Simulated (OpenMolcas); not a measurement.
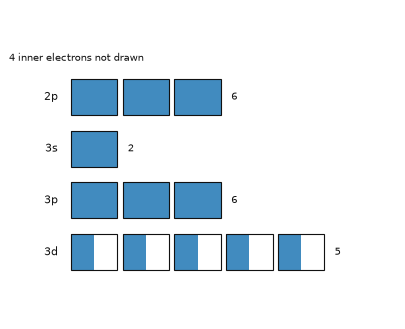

The outer shells of the leading configuration of the lowest level: a box for each of the 2l + 1 orbitals, shaded by the share of the shell that is filled, with the electron count at the right.

**Multiconfigurational calculation for Mn²⁺ (part 1 of 2)**

- system: Mn²⁺, among 4 point charges of −2 e at 2.13 Å, square (D4h), whose field is part of the energies.
- method: state-averaged CASSCF, active space 5 electrons in the shell 3d, basis ANO-RCC-VDZP, DKH2 scalar Hamiltonian, spin-orbit coupling by RASSI with atomic mean-field integrals (OpenMolcas)

**Input file**
```
&GATEWAY
Coord
1

Mn 0.0 0.0 0.0
Basis=ANO-RCC-VDZP
Group=XYZ
NoMove
AngMom=0.0 0.0 0.0
AMFI
XField
2 Angstrom 0
2.130000 0.000000 0.000000 -2.000000
0.000000 2.130000 0.000000 -2.000000
&SEWARD
&RASSCF
FileOrb=start.orb
Symmetry=1
Spin=6
nActEl=5 0 0
Inactive=3 6
Ras2=5 0
CIRoot=1 1 1
SDav=1
CIMx=300
Iter=120 100
PrWF=0.3
OrbListing=Nothing
MaxOrb=0
>>> COPY $Project.JobIph JOB001
&RASSCF
FileOrb=start.orb
Symmetry=1
Spin=4
nActEl=5 0 0
Inactive=3 6
Ras2=5 0
CIRoot=24 24 1
SDav=24
CIMx=300
Iter=120 100
PrWF=0.3
OrbListing=Nothing
MaxOrb=0
>>> COPY $Project.JobIph JOB002
&RASSCF
FileOrb=start.orb
Symmetry=1
Spin=2
nActEl=5 0 0
Inactive=3 6
Ras2=5 0
CIRoot=75 75 1
SDav=75
CIMx=300
Iter=120 100
PrWF=0.3
OrbListing=Nothing
MaxOrb=0
>>> COPY $Project.JobIph JOB003
&RASSI
NrOfJobIphs=3 1 24 75
1
1 2 3 4 5 6 7 8 9 10 11 12 13 14 15 16 17 18 19 20 21 22 23 24
1 2 3 4 5 6 7 8 9 10 11 12 13 14 15 16 17 18 19 20 21 22 23 24 25 26 27
28 29 30 31 32 33 34 35 36 37 38 39 40 41 42 43 44 45 46 47 48 49 50 51
52 53 54 55 56 57 58 59 60 61 62 63 64 65 66 67 68 69 70 71 72 73 74 75
IphNames
JOB001
JOB002
JOB003
EJob
SpinOrbit
DIPRint=1.0
SOCoupling=1000.0
Subsets=2
Property=9
'ANGMOM' 1 'ANGMOM' 2 'ANGMOM' 3 'MLTPL  1' 1 'MLTPL  1' 2 'MLTPL  1' 3
'AMFI' 1 'AMFI' 2 'AMFI' 3
SOProperty=3
'ANGMOM' 1 'ANGMOM' 2 'ANGMOM' 3
```

The file start.orb holds starting orbitals from an earlier step. A driver script formed the levels outside the program, from RASSI's spin-orbit matrix and the active-space energies, averaged over the components of each term or state.

Command:
```bash
OMP_NUM_THREADS=1 MOLCAS_MEM=1689 MOLCAS_PROJECT=a pymolcas a.inp > a.log  # once for each step of the input, in one work folder
```

**Output (extracts)**
```
--- SEWARD ---
Basis set label: MN.ANO-RCC...5S4P2D1F.

      Electronic valence basis set:
      ------------------
      Associated Effective Charge  25.000000 au
      Associated Actual Charge     25.000000 au
      Nuclear Model: Point charge

      Shell  nPrim  nBasis  Cartesian Spherical Contaminant
         s      21       5        X
         p      15       4        X
         d      10       2                 X
         f       6       1                 X
                  Relativistic Douglas-Kroll-Hess integrals:
                    - DKH order of Hamiltonian: 2
                    - DKH order of Properties : 0
                  Atomic mean-field integrals
--- RASSCF ---
Wave function specifications:
      -----------------------------

      Number of closed shell electrons          18
      Number of electrons in active shells       5
      Max number of holes in RAS1 space          0
      Max nr of electrons in RAS3 space          0
      Number of inactive orbitals                9
      Number of active orbitals                  5
      Number of secondary orbitals              20
      Spin quantum number                      2.5
      State symmetry                             1
Orbital specifications:
      -----------------------

      Symmetry species                           1   2
                                                ag  au
      Frozen orbitals                            0   0
      Inactive orbitals                          3   6
      Active orbitals                            5   0
      RAS1 orbitals                              0   0
      RAS2 orbitals                              5   0
      RAS3 orbitals                              0   0
      Secondary orbitals                         7  13
      Deleted orbitals                           0   0
      Number of basis functions                 15  19
      Number of CSFs                             1
      Number of root(s) required                 1
      Iter CI   SX   CI       RASSCF       Energy    max ROT     max BLB   max BLB  Level Ln srch  Step   QN
          iter iter root      energy       change     param      element    value   shift minimum  type update
 Nr of preliminary CI iterations:   1
      Total energies have been shifted. Add                -1000.00 au
        1   1    7    1  -160.55507646    0.00E+00   9.80E-02    8  15 1  1.58E-01*  0.29   0.00    SX    NO
        2   1    7    1  -160.58873850   -3.37E-02* -6.19E-02    6  12 2  1.03E-01*  0.38   0.00    SX    NO
        3   1    7    1  -160.59585937   -7.12E-03* -1.78E-02    5  11 2 -4.23E-02*  0.31   0.00    SX    NO
        4   1    7    1  -160.59772331   -1.86E-03* -1.96E-02    6  12 2  2.26E-02*  0.34   0.00    SX    NO
        5   1    7    1  -160.59829579   -5.72E-04*  7.08E-03    4  10 2 -1.37E-02*  0.32   0.80    QN   YES
        6   1    6    1  -160.59850946   -2.14E-04*  4.37E-03    5  11 2 -3.65E-03*  0.32   1.63    LS   YES
        7   1    6    1  -160.59854643   -3.70E-05* -5.45E-03    6  13 1 -2.86E-03*  0.32   1.01    QN   YES
        8   1    6    1  -160.59856948   -2.30E-05*  1.55E-03    6  13 1 -7.98E-04*  0.32   1.29    QN   YES
        9   1    5    1  -160.59857094   -1.47E-06* -7.83E-05    7  14 1  8.27E-05   0.32   1.05    QN   YES
       10   1    5    1  -160.59857098   -3.10E-08*  4.06E-05    5  12 1  2.84E-05   0.32   1.38    QN   YES
       11   1    3    1  -160.59857098   -3.20E-09  -2.52E-06    8  15 1  2.50E-06   0.32   1.02    QN   YES
      Convergence after 11 iterations
       12   1    3    1  -160.59857098   -1.07E-11  -2.52E-06    8  15 1  6.82E-07   0.32   1.02    QN   YES
      Natural orbitals and occupation numbers for root  1
      sym 1:   1.000000   1.000000   1.000000   1.000000   1.000000
::    RASSCF root number  1 Total energy:  -1160.59857098
--- RASSCF ---
Wave function specifications:
      -----------------------------

      Number of closed shell electrons          18
      Number of electrons in active shells       5
      Max number of holes in RAS1 space          0
      Max nr of electrons in RAS3 space          0
      Number of inactive orbitals                9
      Number of active orbitals                  5
      Number of secondary orbitals              20
      Spin quantum number                      1.5
      State symmetry                             1
Orbital specifications:
      -----------------------

      Symmetry species                           1   2
                                                ag  au
      Frozen orbitals                            0   0
      Inactive orbitals                          3   6
      Active orbitals                            5   0
      RAS1 orbitals                              0   0
      RAS2 orbitals                              5   0
      RAS3 orbitals                              0   0
      Secondary orbitals                         7  13
      Deleted orbitals                           0   0
      Number of basis functions                 15  19
      Number of CSFs                            24
      Number of root(s) required                24
      Iter CI   SX   CI       RASSCF       Energy    max ROT     max BLB   max BLB  Level Ln srch  Step   QN
          iter iter root      energy       change     param      element    value   shift minimum  type update
 Nr of preliminary CI iterations:   1
      Total energies have been shifted. Add                -1000.00 au
        1   1    6    0  -160.41533317    0.00E+00   1.75E-02    8  15 1 -2.65E-02*  0.30   0.00    SX    NO
        2   1    7    0  -160.41666487   -1.33E-03* -5.87E-03    4  12 2 -2.67E-02*  0.27   0.00    SX    NO
        3   1    6    0  -160.41688316   -2.18E-04* -4.63E-03    4  12 2  9.66E-03*  0.29   0.00    SX    NO
        4   1    6    0  -160.41694965   -6.65E-05*  2.33E-03    4  12 2 -7.47E-03*  0.28   0.00    SX    NO
        5   1    6    0  -160.41697252   -2.29E-05* -9.91E-04    4  12 2  4.11E-03*  0.28   0.62    QN   YES
        6   1    5    0  -160.41698587   -1.33E-05* -1.76E-04    6   9 1 -9.43E-05   0.28   1.01    QN   YES
        7   1    5    0  -160.41698591   -4.07E-08* -1.58E-04    6   9 1 -4.69E-05   0.28   1.90    LS   YES
        8   1    4    0  -160.41698592   -1.17E-08* -2.19E-05    4  11 1  3.29E-05   0.28   1.00    QN   YES
        9   1    4    0  -160.41698592   -2.69E-09  -8.53E-06    4   9 2 -7.71E-06   0.28   1.26    QN   YES
      Convergence after  9 iterations
       10   1    4    0  -160.41698592   -2.01E-10  -8.53E-06    4  12 2  2.20E-06   0.28   1.26    QN   YES
      Natural orbitals and occupation numbers for root  1
      sym 1:   1.000000   1.000000   1.829329   1.000000   0.170671
      Natural orbitals and occupation numbers for root  2
      sym 1:   0.257491   1.000000   1.742509   1.000000   1.000000
      Natural orbitals and occupation numbers for root  3
      sym 1:   1.017967   1.026846   0.971296   1.736304   0.247587
::    RASSCF root number  1 Total energy:  -1160.48940423
::    RASSCF root number  2 Total energy:  -1160.47904607
::    RASSCF root number  3 Total energy:  -1160.47781669
::    RASSCF root number  4 Total energy:  -1160.47781669
::    RASSCF root number  5 Total energy:  -1160.46573734
::    RASSCF root number  6 Total energy:  -1160.46573734
::    RASSCF root number  7 Total energy:  -1160.46278726
::    RASSCF root number  8 Total energy:  -1160.46278726
::    RASSCF root number  9 Total energy:  -1160.46195472
::    RASSCF root number 10 Total energy:  -1160.45991734
::    RASSCF root number 11 Total energy:  -1160.45340390
::    RASSCF root number 12 Total energy:  -1160.43737039
::    RASSCF root number 13 Total energy:  -1160.43599692
::    RASSCF root number 14 Total energy:  -1160.42249996
::    RASSCF root number 15 Total energy:  -1160.42199510
::    RASSCF root number 16 Total energy:  -1160.40099960
::    RASSCF root number 17 Total energy:  -1160.40099960
::    RASSCF root number 18 Total energy:  -1160.35731175
::    RASSCF root number 19 Total energy:  -1160.34485626
::    RASSCF root number 20 Total energy:  -1160.34485626
::    RASSCF root number 21 Total energy:  -1160.32700959
::    RASSCF root number 22 Total energy:  -1160.32700959
::    RASSCF root number 23 Total energy:  -1160.32615864
::    RASSCF root number 24 Total energy:  -1160.30418963
--- RASSCF ---
Wave function specifications:
      -----------------------------

      Number of closed shell electrons          18
      Number of electrons in active shells       5
      Max number of holes in RAS1 space          0
      Max nr of electrons in RAS3 space          0
      Number of inactive orbitals                9
      Number of active orbitals                  5
      Number of secondary orbitals              20
      Spin quantum number                      0.5
      State symmetry                             1
Orbital specifications:
      -----------------------

      Symmetry species                           1   2
                                                ag  au
      Frozen orbitals                            0   0
      Inactive orbitals                          3   6
      Active orbitals                            5   0
      RAS1 orbitals                              0   0
      RAS2 orbitals                              5   0
      RAS3 orbitals                              0   0
      Secondary orbitals                         7  13
      Deleted orbitals                           0   0
      Number of basis functions                 15  19
      Number of CSFs                            75
      Number of root(s) required                75
      Iter CI   SX   CI       RASSCF       Energy    max ROT     max BLB   max BLB  Level Ln srch  Step   QN
          iter iter root      energy       change     param      element    value   shift minimum  type update
 Nr of preliminary CI iterations:   1
      Total energies have been shifted. Add                -1000.00 au
        1   1    7    0  -160.30902197    0.00E+00   1.02E-02    4  11 1 -1.47E-02*  0.26   0.00    SX    NO
        2   1    7    0  -160.30947922   -4.57E-04* -3.72E-03    4  12 2 -1.65E-02*  0.25   0.00    SX    NO
        3   1    7    0  -160.30956085   -8.16E-05* -2.98E-03    4  12 2  6.90E-03*  0.26   0.00    SX    NO
        4   1    7    0  -160.30958978   -2.89E-05* -1.78E-03    4  12 2 -5.36E-03*  0.25   0.00    SX    NO
        5   1    7    0  -160.30960131   -1.15E-05*  7.07E-04    4  12 2  3.25E-03*  0.25   0.61    QN   YES
        6   1    5    0  -160.30960968   -8.36E-06* -6.67E-05    6   9 1 -3.53E-05   0.25   1.01    QN   YES
        7   1    4    0  -160.30960969   -7.44E-09   5.70E-05    6   9 1 -1.62E-05   0.25   1.73    QN   YES
      Convergence after  7 iterations
        8   1    4    0  -160.30960969   -2.04E-09   5.70E-05    4   9 2 -2.98E-06   0.25   1.73    QN   YES
      Natural orbitals and occupation numbers for root  1
      sym 1:   1.581583   1.033836   0.991550   0.359195   1.033836
      Natural orbitals and occupation numbers for root  2
      sym 1:   0.390537   1.026614   1.000000   1.582849   1.000000
      Natural orbitals and occupation numbers for root  3
      sym 1:   1.643469   1.043418   0.963654   0.345351   1.004108
::    RASSCF root number  1 Total energy:  -1160.41597298
::    RASSCF root number  2 Total energy:  -1160.41582121
::    RASSCF root number  3 Total energy:  -1160.41243837
::    RASSCF root number  4 Total energy:  -1160.41243837
::    RASSCF root number  5 Total energy:  -1160.41101250
::    RASSCF root number  6 Total energy:  -1160.40978282
::    RASSCF root number  7 Total energy:  -1160.40978282
::    RASSCF root number  8 Total energy:  -1160.40783696
::    RASSCF root number  9 Total energy:  -1160.40714540
::    RASSCF root number 10 Total energy:  -1160.40615611
::    RASSCF root number 11 Total energy:  -1160.40615611
::    RASSCF root number 12 Total energy:  -1160.40001551
::    RASSCF root number 13 Total energy:  -1160.39962572
::    RASSCF root number 14 Total energy:  -1160.39537264
::    RASSCF root number 15 Total energy:  -1160.39415691
::    RASSCF root number 16 Total energy:  -1160.39415691
::    RASSCF root number 17 Total energy:  -1160.39371329
::    RASSCF root number 18 Total energy:  -1160.39050229
::    RASSCF root number 19 Total energy:  -1160.38936049
::    RASSCF root number 20 Total energy:  -1160.38936049
::    RASSCF root number 21 Total energy:  -1160.38437470
::    RASSCF root number 22 Total energy:  -1160.38437470
::    RASSCF root number 23 Total energy:  -1160.38396647
::    RASSCF root number 24 Total energy:  -1160.38354458
::    RASSCF root number 25 Total energy:  -1160.38261940
::    RASSCF root number 26 Total energy:  -1160.37753280
::    RASSCF root number 27 Total energy:  -1160.37265440
::    RASSCF root number 28 Total energy:  -1160.37265440
::    RASSCF root number 29 Total energy:  -1160.37215438
::    RASSCF root number 30 Total energy:  -1160.36457450
```

(Continued in part 2.) Outcome of the run: converged.

Timing: the OpenMolcas run behind this needed 25 s on one thread of Arm Neoverse V1. The host was shared with other jobs.
